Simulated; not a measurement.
# CH₄ (triplet): wave-function methods side by side at distance H1–H2 along a hydrogen transfer = 0.819 Å, cc-pVDZ

How much of the correlation energy of CH₄ (triplet) does each wave-function method recover here?

The runs use an electronic-structure code, Gaussian basis; cc-pVDZ, core rule «outside noble gas», up to 1 orbitals frozen.

Plan: UHF; CCSD(T) on ROHF; CCSD(T) on UHF; BCCD(T) on ROHF; CISD; CCSDT(Q) on ROHF; CCSDT(Q) on UHF; CISDTQ; CCSDTQ on ROHF; CCSDTQ on UHF; CASSCF and MRCISD+Q, 4 electrons in 4 orbitals; CASSCF and NEVPT2, 4 electrons in 4 orbitals; CASSCF and MRCISD+Q, 8 electrons in 8 orbitals; CASSCF and NEVPT2, 8 electrons in 8 orbitals; Full CI.

### 1 The system

The geometry derives from fragments relaxed apart (PBE0/def2-TZVP) and kept rigid, so it is no stationary point. A hydrogen atom is moved between rigid fragments.

5 atoms, charge 0, spin multiplicity 3.

Atoms are counted from 1 here; the program's logs count them from 0.

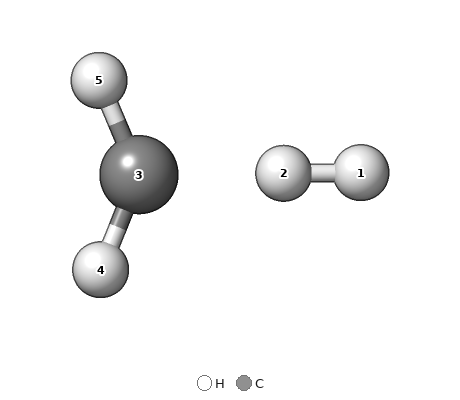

The structure; hydrogen white, carbon grey; atoms are numbered from 1 in the order of the file.

In the tables R marks a restricted open-shell determinant and U an unrestricted one; 'valence' is the active space of 8 electrons in 8 orbitals; 'pair' is the active space of 4 electrons in 4 orbitals; energies count from the table's Hartree-Fock row.

### 2 UHF

Contents of in.yaml:

```yaml
crystal:
  periodic: [false, false, false]
  atoms:
    - {symbol: H, position_ang: [-2.160863, 0.000000, 0.000000]}
    - {symbol: H, position_ang: [-1.341863, 0.000000, 0.000000]}
    - {symbol: C, position_ang: [0.192137, 0.000000, 0.000000]}
    - {symbol: H, position_ang: [0.606605, 0.000000, 0.996161]}
    - {symbol: H, position_ang: [0.606605, 0.000000, -0.996161]}
basis:
  gaussian: {orbitals: cc-pVDZ}
magnetization: {spin_polarized: true, initial_magnetization: 2}
hamiltonian: {xc: hf}
output: {orbitals: {seedname: orbitals}}
```

On the command line:

```bash
$ dft run in.yaml --threads 1 --pin off --events-out ev --progress --plain --max-ram 2746MiB --backend cpu
```

Output:

```text
Functional definition: HF
  name "HF"
  cite "Fock, Z. Phys. 61, 126 (1930) doi:10.1007/BF01340294"
  parent pbe
  exchange = exact_x
  correlation = 0
303 factors; integrals over basis functions are off by at most 1.2e-3 eV
mean field evaluation 1: about -1088.3309 eV, gradient 9.7e0 eV
mean field evaluation 2: about -1088.3307 eV, gradient 9.7e0 eV
mean field evaluation 4: about -1089.2659 eV, gradient 1.4e0 eV
mean field evaluation 8: about -1089.2938 eV, gradient 4.1e-2 eV
mean field -1089.29381394 eV, -40.0308093125 hartree, gradient 3.3e-5 eV, S^2 2.037053; 0 other end points of the search recorded, 0 dependent functions left out
reference -1089.29381394 eV, -40.0308093125 hartree; 6, 4 occupied and 28, 30 virtual orbitals, 303 factors
Total energy: -1089.29381394 eV, -40.0308093125 hartree
```

Wall time 2.1 s (1 thread of AMD EPYC 7R13, shared host).

From the report: ⟨S²⟩ of the determinant 2.037 (pure triplet: 2.00).

### 3 CCSD(T) on ROHF

in.yaml, as its differences from that of step 2:

```diff
@@ -10,4 +10,3 @@
   gaussian: {orbitals: cc-pVDZ}
-magnetization: {spin_polarized: true, initial_magnetization: 2}
-hamiltonian: {xc: hf}
-output: {orbitals: {seedname: orbitals}}
+magnetization: {spin_polarized: false, initial_magnetization: 2}
+correlation: {method: ccsd_t, electrons: outside_noble_gas}
```

Same command.

Output, cut to the lines that bear on the results:

```text
Functional definition: HF
  name "HF"
  cite "Fock, Z. Phys. 61, 126 (1930) doi:10.1007/BF01340294"
  parent pbe
[...]
303 factors; integrals over basis functions are off by at most 1.2e-3 eV
[...]
mean field -1089.01662239 eV, -40.0206227109 hartree, gradient 2.1e-6 eV, S^2 2.000000; 0 other end points of the search recorded, 0 dependent functions left out
1 core orbitals not correlated: weight in the atoms' cores, before any rotation towards them, 1.000 or more for the frozen orbitals, at most 0.000 for the correlated occupied ones
reference -1089.01662239 eV, -40.0206227109 hartree; 5, 3 occupied and 28, 30 virtual orbitals, 303 factors
second order -3.60155172 eV of doubles, -0.13126200 eV of singles
cycle   1  -4.31158993 eV  change   -5.7e-1 eV  update   5.3e-2
[...]
cycle  10  -4.54129304 eV  change   -2.0e-6 eV  update   3.7e-6
perturbative correction -0.07485654 eV, -0.0027509271 hartree
Total energy: -1093.63277197 eV, -40.1902630789 hartree
```

Wall time 0.57 s (1 thread of AMD EPYC 7R13, shared host).

From the report: correlation -4.6161 eV; T1 0.029; largest double amplitude 0.05.

### 4 CCSD(T) on UHF

in.yaml, as its differences from that of step 3:

```diff
@@ -10,3 +10,3 @@
   gaussian: {orbitals: cc-pVDZ}
-magnetization: {spin_polarized: false, initial_magnetization: 2}
+magnetization: {spin_polarized: true, initial_magnetization: 2}
 correlation: {method: ccsd_t, electrons: outside_noble_gas}
```

Launched as before.

Output, cut to the lines that bear on the results:

```text
Functional definition: HF
  name "HF"
  cite "Fock, Z. Phys. 61, 126 (1930) doi:10.1007/BF01340294"
  parent pbe
[...]
303 factors; integrals over basis functions are off by at most 1.2e-3 eV
[...]
mean field -1089.29381394 eV, -40.0308093125 hartree, gradient 2.2e-6 eV, S^2 2.037053; 1 other end points of the search recorded, 0 dependent functions left out
1 core orbitals not correlated: weight in the atoms' cores, before any rotation towards them, 1.000 or more for the frozen orbitals, at most 0.000 for the correlated occupied ones
reference -1089.29381394 eV, -40.0308093125 hartree; 5, 3 occupied and 28, 30 virtual orbitals, 303 factors
second order -3.47892628 eV of doubles, -0.00000000 eV of singles
cycle   1  -4.03710792 eV  change   -5.6e-1 eV  update   5.0e-2
[...]
cycle  10  -4.26775021 eV  change   -5.1e-7 eV  update   4.3e-6
perturbative correction -0.07159205 eV, -0.0026309591 hartree
Total energy: -1093.63315620 eV, -40.1902771990 hartree
```

Wall time 0.69 s (1 thread of AMD EPYC 7R13, shared host).

From the report: ⟨S²⟩ of the determinant 2.037 (pure triplet: 2.00); correlation -4.3393 eV; T1 0.014; largest double amplitude 0.05.

### 5 BCCD(T) on ROHF

in.yaml, as its differences from that of step 4:

```diff
@@ -10,3 +10,3 @@
   gaussian: {orbitals: cc-pVDZ}
-magnetization: {spin_polarized: true, initial_magnetization: 2}
-correlation: {method: ccsd_t, electrons: outside_noble_gas}
+magnetization: {spin_polarized: false, initial_magnetization: 2}
+correlation: {method: bccd_t, electrons: outside_noble_gas}
```

Launched as before.

Output, cut to the lines that bear on the results:

```text
Functional definition: HF
  name "HF"
  cite "Fock, Z. Phys. 61, 126 (1930) doi:10.1007/BF01340294"
  parent pbe
[...]
303 factors; integrals over basis functions are off by at most 1.2e-3 eV
[...]
mean field -1089.01662239 eV, -40.0206227109 hartree, gradient 2.1e-6 eV, S^2 2.000000; 0 other end points of the search recorded, 0 dependent functions left out
1 core orbitals not correlated: weight in the atoms' cores, before any rotation towards them, 1.000 or more for the frozen orbitals, at most 0.000 for the correlated occupied ones
reference -1089.01662239 eV, -40.0206227109 hartree; 5, 3 occupied and 28, 30 virtual orbitals, 303 factors
second order -3.60155172 eV of doubles, -0.13126200 eV of singles
cycle   1  -4.34346868 eV  change   -6.1e-1 eV  update   5.4e-2
[...]
cycle  10  -4.54053129 eV  change   -1.5e-6 eV  update   5.1e-6
perturbative correction -0.07549468 eV, -0.0027743784 hartree
Total energy: -1093.63264836 eV, -40.1902585364 hartree
```

Run time: 0.7 s. Hardware: 1 thread of AMD EPYC 7R13, shared host.

From the report: correlation -4.6160 eV; largest double amplitude 0.05.

### 6 CISD

in.yaml, as its differences from that of step 5:

```diff
@@ -11,2 +11,2 @@
 magnetization: {spin_polarized: false, initial_magnetization: 2}
-correlation: {method: bccd_t, electrons: outside_noble_gas}
+correlation: {active_space: {ras: {orbitals: [3, 2, 28], electrons: 8, max_holes: 2, max_particles: 2}, fixed_orbitals: true}}
```

The command is unchanged.

Output:

```text
Functional definition: HF
  name "HF"
  cite "Fock, Z. Phys. 61, 126 (1930) doi:10.1007/BF01340294"
  parent pbe
  exchange = exact_x
  correlation = 0
303 factors; integrals over basis functions are off by at most 1.2e-3 eV
mean field evaluation 1: about -1088.2289 eV, gradient 1.1e1 eV
mean field evaluation 2: about -1088.2286 eV, gradient 1.1e1 eV
mean field evaluation 4: about -1088.9921 eV, gradient 1.4e0 eV
mean field evaluation 8: about -1089.0166 eV, gradient 1.7e-4 eV
mean field -1089.01662239 eV, -40.0206227109 hartree, gradient 2.1e-6 eV, S^2 2.000000; 0 other end points of the search recorded, 0 dependent functions left out
reference -1089.01662239 eV, -40.0206227109 hartree; 6, 4 occupied and 28, 30 virtual orbitals, 303 factors
state -1093.35963313 eV, -40.1802254117 hartree
Total energy: -1093.35963313 eV, -40.1802254117 hartree
```

Wall time 0.82 s (1 thread of AMD EPYC 7R13, shared host).

From the report: 17,230 determinants.

### 7 CCSDT(Q) on ROHF

in.yaml, as its differences from that of step 6:

```diff
@@ -11,2 +11,2 @@
 magnetization: {spin_polarized: false, initial_magnetization: 2}
-correlation: {active_space: {ras: {orbitals: [3, 2, 28], electrons: 8, max_holes: 2, max_particles: 2}, fixed_orbitals: true}}
+correlation: {method: ccsdt_q, electrons: outside_noble_gas}
```

The command is unchanged.

Output, cut to the lines that bear on the results:

```text
Functional definition: HF
  name "HF"
  cite "Fock, Z. Phys. 61, 126 (1930) doi:10.1007/BF01340294"
  parent pbe
[...]
588 factors; integrals over basis functions are off by at most 2.3e-7 eV
[...]
mean field -1089.01663053 eV, -40.0206230102 hartree, gradient 2.1e-6 eV, S^2 2.000000; 0 other end points of the search recorded, 0 dependent functions left out
1 core orbitals not correlated: weight in the atoms' cores, before any rotation towards them, 1.000 or more for the frozen orbitals, at most 0.000 for the correlated occupied ones
reference -1089.01663053 eV, -40.0206230102 hartree; 5, 3 occupied and 28, 30 virtual orbitals, 588 factors
second order -3.60156002 eV of doubles, -0.13126152 eV of singles
cycle   1  -4.31157227 eV  change   -5.7e-1 eV  update   5.7e-2
[...]
cycle  13  -4.63036218 eV  change   -5.5e-8 eV  update   6.3e-7
perturbative correction -0.00298426 eV, -0.0001096696 hartree
Total energy: -1093.64997697 eV, -40.1908953511 hartree
```

Run time: 5.5 s. Hardware: 1 thread of AMD EPYC 7R13, shared host.

From the report: correlation -4.6333 eV; T1 0.029; largest double amplitude 0.06.

### 8 CCSDT(Q) on UHF

in.yaml, as its differences from that of step 7:

```diff
@@ -10,3 +10,3 @@
   gaussian: {orbitals: cc-pVDZ}
-magnetization: {spin_polarized: false, initial_magnetization: 2}
+magnetization: {spin_polarized: true, initial_magnetization: 2}
 correlation: {method: ccsdt_q, electrons: outside_noble_gas}
```

The command is unchanged.

Output, cut to the lines that bear on the results:

```text
Functional definition: HF
  name "HF"
  cite "Fock, Z. Phys. 61, 126 (1930) doi:10.1007/BF01340294"
  parent pbe
[...]
588 factors; integrals over basis functions are off by at most 2.3e-7 eV
[...]
mean field -1089.29382077 eV, -40.0308095633 hartree, gradient 2.2e-6 eV, S^2 2.037053; 1 other end points of the search recorded, 0 dependent functions left out
1 core orbitals not correlated: weight in the atoms' cores, before any rotation towards them, 1.000 or more for the frozen orbitals, at most 0.000 for the correlated occupied ones
reference -1089.29382077 eV, -40.0308095633 hartree; 5, 3 occupied and 28, 30 virtual orbitals, 588 factors
second order -3.47893398 eV of doubles, -0.00000000 eV of singles
cycle   1  -4.03709161 eV  change   -5.6e-1 eV  update   5.3e-2
[...]
cycle  15  -4.35402484 eV  change    2.8e-7 eV  update   1.2e-7
perturbative correction -0.00295242 eV, -0.0001084993 hartree
Total energy: -1093.65079803 eV, -40.1909255244 hartree
```

It took 4.6 s on 1 thread of AMD EPYC 7R13, shared host.

From the report: ⟨S²⟩ of the determinant 2.037 (pure triplet: 2.00); correlation -4.3570 eV; T1 0.014; largest double amplitude 0.06.

### 9 CISDTQ

in.yaml, as its differences from that of step 8:

```diff
@@ -10,3 +10,3 @@
   gaussian: {orbitals: cc-pVDZ}
-magnetization: {spin_polarized: true, initial_magnetization: 2}
-correlation: {method: ccsdt_q, electrons: outside_noble_gas}
+magnetization: {spin_polarized: false, initial_magnetization: 2}
+correlation: {active_space: {ras: {orbitals: [3, 2, 28], electrons: 8, max_holes: 4, max_particles: 4}, fixed_orbitals: true}}
```

On the command line:

```bash
$ dft run in.yaml --threads 5 --pin off --events-out ev --progress --plain --max-ram 90624MiB --backend cuda --devices 0, --max-vram 75GiB
```

Output:

```text
Functional definition: HF
  name "HF"
  cite "Fock, Z. Phys. 61, 126 (1930) doi:10.1007/BF01340294"
  parent pbe
  exchange = exact_x
  correlation = 0
303 factors; integrals over basis functions are off by at most 1.2e-3 eV
mean field evaluation 1: about -1088.2289 eV, gradient 1.1e1 eV
mean field evaluation 2: about -1088.2286 eV, gradient 1.1e1 eV
mean field evaluation 4: about -1088.9922 eV, gradient 1.4e0 eV
mean field evaluation 8: about -1089.0166 eV, gradient 1.7e-4 eV
mean field -1089.01662239 eV, -40.0206227109 hartree, gradient 2.1e-6 eV, S^2 2.000000; 0 other end points of the search recorded, 0 dependent functions left out
reference -1089.01662239 eV, -40.0206227109 hartree; 6, 4 occupied and 28, 30 virtual orbitals, 303 factors
state -1093.64395942 eV, -40.1906742103 hartree
Total energy: -1093.64395942 eV, -40.1906742103 hartree
```

Wall time 2.2 s (1 × H100 with 5 threads of AMD EPYC 7R13, shared host); peak host memory 0.91 GiB.

From the report: 5,773,304 determinants.

### 10 CCSDTQ on ROHF

in.yaml, as its differences from that of step 9:

```diff
@@ -11,2 +11,2 @@
 magnetization: {spin_polarized: false, initial_magnetization: 2}
-correlation: {active_space: {ras: {orbitals: [3, 2, 28], electrons: 8, max_holes: 4, max_particles: 4}, fixed_orbitals: true}}
+correlation: {method: ccsdtq, electrons: outside_noble_gas}
```

Same command.

Output, cut to the lines that bear on the results:

```text
Functional definition: HF
  name "HF"
  cite "Fock, Z. Phys. 61, 126 (1930) doi:10.1007/BF01340294"
  parent pbe
[...]
588 factors; integrals over basis functions are off by at most 2.3e-7 eV
[...]
mean field -1089.01663053 eV, -40.0206230102 hartree, gradient 2.1e-6 eV, S^2 2.000000; 0 other end points of the search recorded, 0 dependent functions left out
1 core orbitals not correlated: weight in the atoms' cores, before any rotation towards them, 1.000 or more for the frozen orbitals, at most 0.000 for the correlated occupied ones
reference -1089.01663053 eV, -40.0206230102 hartree; 5, 3 occupied and 28, 30 virtual orbitals, 588 factors
second order -3.60156002 eV of doubles, -0.13126152 eV of singles
cycle   1  -4.31157357 eV  change   -5.7e-1 eV  update   5.7e-2
[...]
cycle  14  -4.63364031 eV  change    3.0e-7 eV  update   4.1e-7
Total energy: -1093.65027084 eV, -40.1909061507 hartree
```

Run time: 7 s. Hardware: 1 × H100 with 5 threads of AMD EPYC 7R13, shared host; peak host memory 0.85 GiB.

From the report: correlation -4.6336 eV; T1 0.029; largest double amplitude 0.06.

### 11 CCSDTQ on UHF

in.yaml, as its differences from that of step 10:

```diff
@@ -10,3 +10,3 @@
   gaussian: {orbitals: cc-pVDZ}
-magnetization: {spin_polarized: false, initial_magnetization: 2}
+magnetization: {spin_polarized: true, initial_magnetization: 2}
 correlation: {method: ccsdtq, electrons: outside_noble_gas}
```

Launched as before.

Output, cut to the lines that bear on the results:

```text
Functional definition: HF
  name "HF"
  cite "Fock, Z. Phys. 61, 126 (1930) doi:10.1007/BF01340294"
  parent pbe
[...]
588 factors; integrals over basis functions are off by at most 2.3e-7 eV
[...]
mean field -1089.29382077 eV, -40.0308095633 hartree, gradient 2.2e-6 eV, S^2 2.037053; 1 other end points of the search recorded, 0 dependent functions left out
1 core orbitals not correlated: weight in the atoms' cores, before any rotation towards them, 1.000 or more for the frozen orbitals, at most 0.000 for the correlated occupied ones
reference -1089.29382077 eV, -40.0308095633 hartree; 5, 3 occupied and 28, 30 virtual orbitals, 588 factors
second order -3.47893398 eV of doubles, -0.00000000 eV of singles
cycle   1  -4.03709286 eV  change   -5.6e-1 eV  update   5.3e-2
[...]
cycle  15  -4.35724993 eV  change    6.7e-7 eV  update   2.8e-7
Total energy: -1093.65107070 eV, -40.1909355449 hartree
```

Run time: 7.5 s. Hardware: 1 × H100 with 5 threads of AMD EPYC 7R13, shared host; peak host memory 0.85 GiB.

From the report: ⟨S²⟩ of the determinant 2.037 (pure triplet: 2.00); correlation -4.3572 eV; T1 0.014; largest double amplitude 0.06.

### 12 CASSCF and MRCISD+Q, 4 electrons in 4 orbitals

in.yaml, as its differences from that of step 11:

```diff
@@ -10,3 +10,3 @@
   gaussian: {orbitals: cc-pVDZ}
-magnetization: {spin_polarized: true, initial_magnetization: 2}
-correlation: {method: ccsdtq, electrons: outside_noble_gas}
+magnetization: {spin_polarized: false, initial_magnetization: 2}
+correlation: {method: fic_mrcisd_q, electrons: outside_noble_gas, active_space: {window: {electrons: 4, orbitals: 4}}}
```

On the command line:

```bash
$ dft run in.yaml --threads 1 --pin off --events-out ev --progress --plain --max-ram 2746MiB --backend cpu
```

Output, cut to the lines that bear on the results:

```text
Functional definition: HF
  name "HF"
  cite "Fock, Z. Phys. 61, 126 (1930) doi:10.1007/BF01340294"
  parent pbe
[...]
303 factors; integrals over basis functions are off by at most 1.2e-3 eV
[...]
mean field -1089.01662239 eV, -40.0206227109 hartree, gradient 2.1e-6 eV, S^2 2.000000; 0 other end points of the search recorded, 0 dependent functions left out
reference -1089.01662239 eV, -40.0206227109 hartree; 6, 4 occupied and 28, 30 virtual orbitals, 303 factors
state -1089.63937257 eV, -40.0435083580 hartree
contracted CI cycle   1: correlation 0.00000000 eV, 0.0000000000 hartree, residual 1.69e1 eV
contracted CI cycle   2: correlation -3.67753755 eV, -0.1351470124 hartree, residual 2.54e0 eV
contracted CI cycle   3: correlation -3.77276667 eV, -0.1386466177 hartree, residual 5.92e-1 eV
contracted CI cycle   4: correlation -3.77837029 eV, -0.1388525471 hartree, residual 1.43e-1 eV
contracted CI cycle   5: correlation -3.77871594 eV, -0.1388652494 hartree, residual 4.69e-2 eV
contracted CI cycle   6: correlation -3.77875348 eV, -0.1388666291 hartree, residual 1.72e-2 eV
contracted CI cycle   7: correlation -3.77875871 eV, -0.1388668212 hartree, residual 5.44e-3 eV
contracted CI cycle   8: correlation -3.77875919 eV, -0.1388668388 hartree, residual 1.81e-3 eV
contracted CI cycle   9: correlation -3.77875923 eV, -0.1388668404 hartree, residual 5.44e-4 eV
state -1089.63937257 eV, -40.0435083580 hartree; corrected -1093.64167298 eV, -40.1905901851 hartree
Total energy: -1093.64167298 eV, -40.1905901851 hartree
```

Wall time 0.61 s (1 thread of AMD EPYC 7R13, shared host).

From the report: 18 determinants; active occupations 1.97, 1.00, 1.00, 0.03.

### 13 CASSCF and NEVPT2, 4 electrons in 4 orbitals

in.yaml, as its differences from that of step 12:

```diff
@@ -11,2 +11,2 @@
 magnetization: {spin_polarized: false, initial_magnetization: 2}
-correlation: {method: fic_mrcisd_q, electrons: outside_noble_gas, active_space: {window: {electrons: 4, orbitals: 4}}}
+correlation: {method: sc_nevpt2, electrons: outside_noble_gas, active_space: {window: {electrons: 4, orbitals: 4}}}
```

The command is unchanged.

Output:

```text
Functional definition: HF
  name "HF"
  cite "Fock, Z. Phys. 61, 126 (1930) doi:10.1007/BF01340294"
  parent pbe
  exchange = exact_x
  correlation = 0
303 factors; integrals over basis functions are off by at most 1.2e-3 eV
mean field evaluation 1: about -1088.2289 eV, gradient 1.1e1 eV
mean field evaluation 2: about -1088.2286 eV, gradient 1.1e1 eV
mean field evaluation 4: about -1088.9921 eV, gradient 1.4e0 eV
mean field evaluation 8: about -1089.0166 eV, gradient 1.7e-4 eV
mean field -1089.01662239 eV, -40.0206227109 hartree, gradient 2.1e-6 eV, S^2 2.000000; 0 other end points of the search recorded, 0 dependent functions left out
reference -1089.01662239 eV, -40.0206227109 hartree; 6, 4 occupied and 28, 30 virtual orbitals, 303 factors
state -1089.63937257 eV, -40.0435083580 hartree
state -1089.63937257 eV, -40.0435083580 hartree; corrected -1092.84222386 eV, -40.1612109717 hartree
Total energy: -1092.84222386 eV, -40.1612109717 hartree
```

Run time: 0.21 s. Hardware: 1 thread of AMD EPYC 7R13, shared host.

From the report: 18 determinants; active occupations 1.97, 1.00, 1.00, 0.03.

### 14 CASSCF and MRCISD+Q, 8 electrons in 8 orbitals

in.yaml, as its differences from that of step 13:

```diff
@@ -11,2 +11,2 @@
 magnetization: {spin_polarized: false, initial_magnetization: 2}
-correlation: {method: sc_nevpt2, electrons: outside_noble_gas, active_space: {window: {electrons: 4, orbitals: 4}}}
+correlation: {method: fic_mrcisd_q, electrons: outside_noble_gas, active_space: {window: {electrons: 8, orbitals: 8}, shells: [{species: C, l: s, shell: 2}, {species: C, l: p, shell: 2}, {species: H, l: s, shell: 1}]}}
```

The command is unchanged.

Output, cut to the lines that bear on the results:

```text
Functional definition: HF
  name "HF"
  cite "Fock, Z. Phys. 61, 126 (1930) doi:10.1007/BF01340294"
  parent pbe
[...]
588 factors; integrals over basis functions are off by at most 2.3e-7 eV
[...]
mean field -1089.01663053 eV, -40.0206230102 hartree, gradient 2.1e-6 eV, S^2 2.000000; 0 other end points of the search recorded, 0 dependent functions left out
reference -1089.01663053 eV, -40.0206230102 hartree; 6, 4 occupied and 28, 30 virtual orbitals, 588 factors
state -1090.76997915 eV, -40.0850573833 hartree
contracted CI cycle   1: correlation 0.00000000 eV, 0.0000000000 hartree, residual 1.46e1 eV
contracted CI cycle   2: correlation -2.65301362 eV, -0.0974964524 hartree, residual 2.84e0 eV
contracted CI cycle   3: correlation -2.75041590 eV, -0.1010759200 hartree, residual 5.32e-1 eV
contracted CI cycle   4: correlation -2.75420193 eV, -0.1012150539 hartree, residual 1.25e-1 eV
contracted CI cycle   5: correlation -2.75440304 eV, -0.1012224446 hartree, residual 2.96e-2 eV
contracted CI cycle   6: correlation -2.75441364 eV, -0.1012228341 hartree, residual 6.39e-3 eV
contracted CI cycle   7: correlation -2.75441411 eV, -0.1012228514 hartree, residual 1.24e-3 eV
state -1090.76997915 eV, -40.0850573833 hartree; corrected -1093.63653033 eV, -40.1904011961 hartree
Total energy: -1093.63653033 eV, -40.1904011961 hartree
Checks for a lower state left out: starts, orbital_swaps
```

Wall time 2.3 s (1 thread of AMD EPYC 7R13, shared host); peak memory 0.26 GiB.

From the report: 1,250 determinants; active occupations 1.98, 1.98, 1.97, 1.00, 1.00, 0.03, 0.02, 0.02.

(Continued in part 2 of 2.)
